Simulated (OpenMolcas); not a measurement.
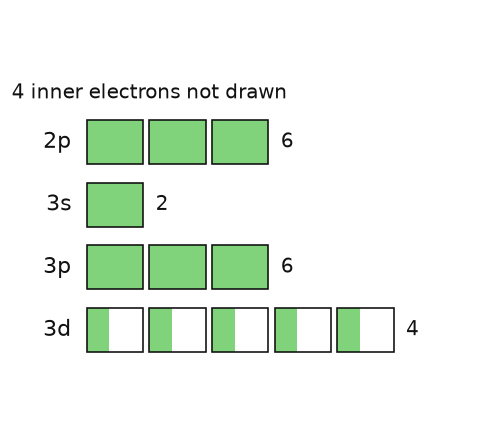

The outer shells of the leading configuration of the lowest level: a box for each of the 2l + 1 orbitals, shaded by the share of the shell that is filled, with the electron count at the right.

# Multiconfigurational calculation: Fe⁴⁺ (part 1 of 2)

- system: Fe⁴⁺, among 4 point charges of −2.5 e at 2.25 Å, square (D4h), whose field is part of the energies.
- method: state-averaged CASSCF, active space 4 electrons in the shell 3d, basis ANO-RCC-VDZP, DKH2 scalar Hamiltonian, spin-orbit coupling by RASSI with atomic mean-field integrals (OpenMolcas)

### The input
```
&GATEWAY
Coord
1

Fe 0.0 0.0 0.0
Basis=ANO-RCC-VDZP
Group=XYZ
NoMove
AngMom=0.0 0.0 0.0
AMFI
XField
2 Angstrom 0
2.250000 0.000000 0.000000 -2.500000
0.000000 2.250000 0.000000 -2.500000
&SEWARD
&RASSCF
FileOrb=start.orb
Symmetry=1
Spin=5
nActEl=4 0 0
Inactive=3 6
Ras2=5 0
CIRoot=5 5 1
SDav=5
CIMx=300
Iter=120 100
PrWF=0.3
OrbListing=Nothing
MaxOrb=0
>>> COPY $Project.JobIph JOB001
&RASSCF
FileOrb=start.orb
Symmetry=1
Spin=3
nActEl=4 0 0
Inactive=3 6
Ras2=5 0
CIRoot=45 45 1
SDav=45
CIMx=300
Iter=120 100
PrWF=0.3
OrbListing=Nothing
MaxOrb=0
>>> COPY $Project.JobIph JOB002
&RASSCF
FileOrb=start.orb
Symmetry=1
Spin=1
nActEl=4 0 0
Inactive=3 6
Ras2=5 0
CIRoot=50 50 1
SDav=50
CIMx=300
Iter=120 100
PrWF=0.3
OrbListing=Nothing
MaxOrb=0
>>> COPY $Project.JobIph JOB003
&RASSI
NrOfJobIphs=3 5 45 50
1 2 3 4 5
1 2 3 4 5 6 7 8 9 10 11 12 13 14 15 16 17 18 19 20 21 22 23 24 25 26 27
28 29 30 31 32 33 34 35 36 37 38 39 40 41 42 43 44 45
1 2 3 4 5 6 7 8 9 10 11 12 13 14 15 16 17 18 19 20 21 22 23 24 25 26 27
28 29 30 31 32 33 34 35 36 37 38 39 40 41 42 43 44 45 46 47 48 49 50
IphNames
JOB001
JOB002
JOB003
EJob
SpinOrbit
DIPRint=1.0
SOCoupling=1000.0
Subsets=2
Property=9
'ANGMOM' 1 'ANGMOM' 2 'ANGMOM' 3 'MLTPL  1' 1 'MLTPL  1' 2 'MLTPL  1' 3
'AMFI' 1 'AMFI' 2 'AMFI' 3
SOProperty=3
'ANGMOM' 1 'ANGMOM' 2 'ANGMOM' 3
```

The file start.orb holds starting orbitals from an earlier step. A driver script formed the levels outside the program, from RASSI's spin-orbit matrix and the active-space energies, averaged over the components of each term or state.

Hardware: 1 thread of Intel Xeon (Sapphire Rapids), 192 GiB of memory available, shared host.

Run as:
```bash
OMP_NUM_THREADS=1 MOLCAS_MEM=1689 MOLCAS_PROJECT=a pymolcas a.inp > a.log  # once for each step of the input, in one work folder
```

### Output (extracts)
```
--- SEWARD ---
Basis set label: FE.ANO-RCC...5S4P2D1F.

      Electronic valence basis set:
      ------------------
      Associated Effective Charge  26.000000 au
      Associated Actual Charge     26.000000 au
      Nuclear Model: Point charge

      Shell  nPrim  nBasis  Cartesian Spherical Contaminant
         s      21       5        X
         p      15       4        X
         d      10       2                 X
         f       6       1                 X
                  Relativistic Douglas-Kroll-Hess integrals:
                    - DKH order of Hamiltonian: 2
                    - DKH order of Properties : 0
                  Atomic mean-field integrals
--- RASSCF ---
Wave function specifications:
      -----------------------------

      Number of closed shell electrons          18
      Number of electrons in active shells       4
      Max number of holes in RAS1 space          0
      Max nr of electrons in RAS3 space          0
      Number of inactive orbitals                9
      Number of active orbitals                  5
      Number of secondary orbitals              20
      Spin quantum number                      2.0
      State symmetry                             1
Orbital specifications:
      -----------------------

      Symmetry species                           1   2
                                                ag  au
      Frozen orbitals                            0   0
      Inactive orbitals                          3   6
      Active orbitals                            5   0
      RAS1 orbitals                              0   0
      RAS2 orbitals                              5   0
      RAS3 orbitals                              0   0
      Secondary orbitals                         7  13
      Deleted orbitals                           0   0
      Number of basis functions                 15  19
      Number of CSFs                             5
      Number of root(s) required                 5
      Iter CI   SX   CI       RASSCF       Energy    max ROT     max BLB   max BLB  Level Ln srch  Step   QN
          iter iter root      energy       change     param      element    value   shift minimum  type update
 Nr of preliminary CI iterations:   1
      Total energies have been shifted. Add                -1000.00 au
        1   1    7    0  -276.31331744    0.00E+00   2.39E-01*   4  10 2 -6.63E-01*  0.00   0.00    SX    NO
        2   1    7    0  -276.89067794   -5.77E-01* -2.90E-02    6  12 2  2.44E-01*  0.00   0.00    SX    NO
        3   1    6    0  -276.90649450   -1.58E-02* -2.29E-02    4  10 2 -3.77E-02*  0.00   0.00    SX    NO
        4   1    6    0  -276.90822313   -1.73E-03* -9.94E-03    6  12 2  2.32E-02*  0.00   0.00    SX    NO
        5   1    6    0  -276.90857711   -3.54E-04*  3.29E-03    5  11 2 -1.03E-02*  0.00   0.68    QN   YES
        6   1    5    0  -276.90868466   -1.08E-04* -2.45E-04    6  10 1 -1.74E-04*  0.00   1.02    QN   YES
        7   1    4    0  -276.90868473   -7.20E-08*  8.94E-05    6  10 1  9.71E-05   0.00   0.75    QN   YES
        8   1    4    0  -276.90868474   -1.26E-08* -4.02E-06    6  12 2  6.33E-06   0.00   0.96    QN   YES
        9   1    2    0  -276.90868474   -6.71E-11  -2.54E-07    4  10 2 -5.33E-07   0.00   0.94    QN   YES
      Convergence after  9 iterations
       10   1    2    0  -276.90868474   -2.27E-13  -2.54E-07    6   9 1  8.82E-08   0.00   0.94    QN   YES
      Natural orbitals and occupation numbers for root  1
      sym 1:  -0.000000   1.000000   1.000000   1.000000   1.000000
      Natural orbitals and occupation numbers for root  2
      sym 1:   0.000000   1.000000   1.000000   1.000000   1.000000
      Natural orbitals and occupation numbers for root  3
      sym 1:   1.000000   0.000000   1.000000   1.000000   1.000000
::    RASSCF root number  1 Total energy:  -1276.93036109
::    RASSCF root number  2 Total energy:  -1276.92375672
::    RASSCF root number  3 Total energy:  -1276.89880456
::    RASSCF root number  4 Total energy:  -1276.89880456
::    RASSCF root number  5 Total energy:  -1276.89169678
--- RASSCF ---
Wave function specifications:
      -----------------------------

      Number of closed shell electrons          18
      Number of electrons in active shells       4
      Max number of holes in RAS1 space          0
      Max nr of electrons in RAS3 space          0
      Number of inactive orbitals                9
      Number of active orbitals                  5
      Number of secondary orbitals              20
      Spin quantum number                      1.0
      State symmetry                             1
Orbital specifications:
      -----------------------

      Symmetry species                           1   2
                                                ag  au
      Frozen orbitals                            0   0
      Inactive orbitals                          3   6
      Active orbitals                            5   0
      RAS1 orbitals                              0   0
      RAS2 orbitals                              5   0
      RAS3 orbitals                              0   0
      Secondary orbitals                         7  13
      Deleted orbitals                           0   0
      Number of basis functions                 15  19
      Number of CSFs                            45
      Number of root(s) required                45
      Iter CI   SX   CI       RASSCF       Energy    max ROT     max BLB   max BLB  Level Ln srch  Step   QN
          iter iter root      energy       change     param      element    value   shift minimum  type update
 Nr of preliminary CI iterations:   1
      Total energies have been shifted. Add                -1000.00 au
        1   1    5    0  -276.72211841    0.00E+00  -1.48E-02    6  13 1 -1.71E-02*  0.00   0.00    SX    NO
        2   1    6    0  -276.72293273   -8.14E-04* -5.00E-03    5  11 2 -1.40E-02*  0.00   0.00    SX    NO
        3   1    5    0  -276.72303671   -1.04E-04* -2.52E-03    5  11 2  5.37E-03*  0.00   0.00    SX    NO
        4   1    5    0  -276.72305847   -2.18E-05* -1.17E-03    6  10 2 -2.58E-03*  0.00   0.00    SX    NO
        5   1    5    0  -276.72306323   -4.77E-06* -3.75E-04    5  11 2  1.20E-03*  0.00   0.68    QN   YES
        6   1    4    0  -276.72306457   -1.34E-06*  1.33E-05    6  10 1  9.87E-06   0.00   1.00    QN   YES
        7   1    3    0  -276.72306457   -1.18E-10   4.11E-06    6  10 1 -4.35E-06   0.00   0.70    QN   YES
      Convergence after  7 iterations
        8   1    3    0  -276.72306457   -2.71E-11   4.11E-06    6   9 1 -4.49E-08   0.00   0.70    QN   YES
      Natural orbitals and occupation numbers for root  1
      sym 1:   0.073471   0.965704   0.961882   0.965704   1.033240
      Natural orbitals and occupation numbers for root  2
      sym 1:   0.115368   0.861041   1.052518   0.978659   0.992414
      Natural orbitals and occupation numbers for root  3
      sym 1:   0.115368   0.861041   1.052518   0.978659   0.992414
::    RASSCF root number  1 Total energy:  -1276.80207412
::    RASSCF root number  2 Total energy:  -1276.80145050
::    RASSCF root number  3 Total energy:  -1276.80145050
::    RASSCF root number  4 Total energy:  -1276.79989537
::    RASSCF root number  5 Total energy:  -1276.79590538
::    RASSCF root number  6 Total energy:  -1276.79590538
::    RASSCF root number  7 Total energy:  -1276.79568392
::    RASSCF root number  8 Total energy:  -1276.79415164
::    RASSCF root number  9 Total energy:  -1276.79272108
::    RASSCF root number 10 Total energy:  -1276.78163842
::    RASSCF root number 11 Total energy:  -1276.78068949
::    RASSCF root number 12 Total energy:  -1276.78068949
::    RASSCF root number 13 Total energy:  -1276.77698217
::    RASSCF root number 14 Total energy:  -1276.77698217
::    RASSCF root number 15 Total energy:  -1276.77562206
::    RASSCF root number 16 Total energy:  -1276.77562206
::    RASSCF root number 17 Total energy:  -1276.77458345
::    RASSCF root number 18 Total energy:  -1276.77374781
::    RASSCF root number 19 Total energy:  -1276.76440577
::    RASSCF root number 20 Total energy:  -1276.76205157
::    RASSCF root number 21 Total energy:  -1276.76205157
::    RASSCF root number 22 Total energy:  -1276.76051932
::    RASSCF root number 23 Total energy:  -1276.75900989
::    RASSCF root number 24 Total energy:  -1276.75900989
::    RASSCF root number 25 Total energy:  -1276.75635731
::    RASSCF root number 26 Total energy:  -1276.75244920
::    RASSCF root number 27 Total energy:  -1276.75084293
::    RASSCF root number 28 Total energy:  -1276.74948825
::    RASSCF root number 29 Total energy:  -1276.74662991
::    RASSCF root number 30 Total energy:  -1276.74662991
--- RASSCF ---
Wave function specifications:
      -----------------------------

      Number of closed shell electrons          18
      Number of electrons in active shells       4
      Max number of holes in RAS1 space          0
      Max nr of electrons in RAS3 space          0
      Number of inactive orbitals                9
      Number of active orbitals                  5
      Number of secondary orbitals              20
      Spin quantum number                      0.0
      State symmetry                             1
Orbital specifications:
      -----------------------

      Symmetry species                           1   2
                                                ag  au
      Frozen orbitals                            0   0
      Inactive orbitals                          3   6
      Active orbitals                            5   0
      RAS1 orbitals                              0   0
      RAS2 orbitals                              5   0
      RAS3 orbitals                              0   0
      Secondary orbitals                         7  13
      Deleted orbitals                           0   0
      Number of basis functions                 15  19
      Number of CSFs                            50
      Number of root(s) required                50
      Iter CI   SX   CI       RASSCF       Energy    max ROT     max BLB   max BLB  Level Ln srch  Step   QN
          iter iter root      energy       change     param      element    value   shift minimum  type update
 Nr of preliminary CI iterations:   1
      Total energies have been shifted. Add                -1000.00 au
        1   1    5    0  -276.63073479    0.00E+00  -7.37E-03    6  13 1 -8.56E-03*  0.00   0.00    SX    NO
        2   1    6    0  -276.63094722   -2.12E-04* -2.45E-03    5  11 2 -7.16E-03*  0.00   0.00    SX    NO
        3   1    5    0  -276.63097340   -2.62E-05* -1.23E-03    5  11 2  2.68E-03*  0.00   0.00    SX    NO
        4   1    5    0  -276.63097878   -5.38E-06* -5.65E-04    6  10 2 -1.29E-03*  0.00   0.00    SX    NO
        5   1    5    0  -276.63097993   -1.15E-06* -1.80E-04    5  11 2  5.89E-04*  0.00   0.68    QN   YES
        6   1    3    0  -276.63098025   -3.13E-07*  3.73E-06    6  10 1  2.76E-06   0.00   1.00    QN   YES
        7   1    3    0  -276.63098025   -1.18E-11   1.07E-06    6  10 1 -1.10E-06   0.00   0.77    QN   YES
      Convergence after  7 iterations
        8   1    3    0  -276.63098025    4.55E-13   1.07E-06    4   9 2  1.15E-08   0.00   0.77    QN   YES
      Natural orbitals and occupation numbers for root  1
      sym 1:   0.247827   1.139191   0.824496   1.139191   0.649294
      Natural orbitals and occupation numbers for root  2
      sym 1:   0.113410   1.135508   0.990505   1.007329   0.753248
      Natural orbitals and occupation numbers for root  3
      sym 1:   0.990505   1.007329   0.113410   1.135508   0.753248
::    RASSCF root number  1 Total energy:  -1276.74541929
::    RASSCF root number  2 Total energy:  -1276.74452645
::    RASSCF root number  3 Total energy:  -1276.74452645
::    RASSCF root number  4 Total energy:  -1276.74322802
::    RASSCF root number  5 Total energy:  -1276.73687063
::    RASSCF root number  6 Total energy:  -1276.73426019
::    RASSCF root number  7 Total energy:  -1276.73426019
::    RASSCF root number  8 Total energy:  -1276.73036022
::    RASSCF root number  9 Total energy:  -1276.73006705
::    RASSCF root number 10 Total energy:  -1276.72235070
::    RASSCF root number 11 Total energy:  -1276.72170896
::    RASSCF root number 12 Total energy:  -1276.72170896
::    RASSCF root number 13 Total energy:  -1276.72117145
::    RASSCF root number 14 Total energy:  -1276.71946651
::    RASSCF root number 15 Total energy:  -1276.71761854
::    RASSCF root number 16 Total energy:  -1276.71761854
::    RASSCF root number 17 Total energy:  -1276.71595605
::    RASSCF root number 18 Total energy:  -1276.71500912
::    RASSCF root number 19 Total energy:  -1276.71350658
::    RASSCF root number 20 Total energy:  -1276.71350658
::    RASSCF root number 21 Total energy:  -1276.70984616
::    RASSCF root number 22 Total energy:  -1276.70977891
::    RASSCF root number 23 Total energy:  -1276.69348441
::    RASSCF root number 24 Total energy:  -1276.67620593
::    RASSCF root number 25 Total energy:  -1276.67620593
::    RASSCF root number 26 Total energy:  -1276.67298863
::    RASSCF root number 27 Total energy:  -1276.67166818
::    RASSCF root number 28 Total energy:  -1276.66898909
::    RASSCF root number 29 Total energy:  -1276.65011178
::    RASSCF root number 30 Total energy:  -1276.64239120
```

(Continued in part 2.) Outcome of the run: converged.

The OpenMolcas run behind this took 36 s (wall time) on one thread of Intel Xeon Platinum 8488C (Sapphire Rapids). The machine was shared, so the time is rough.
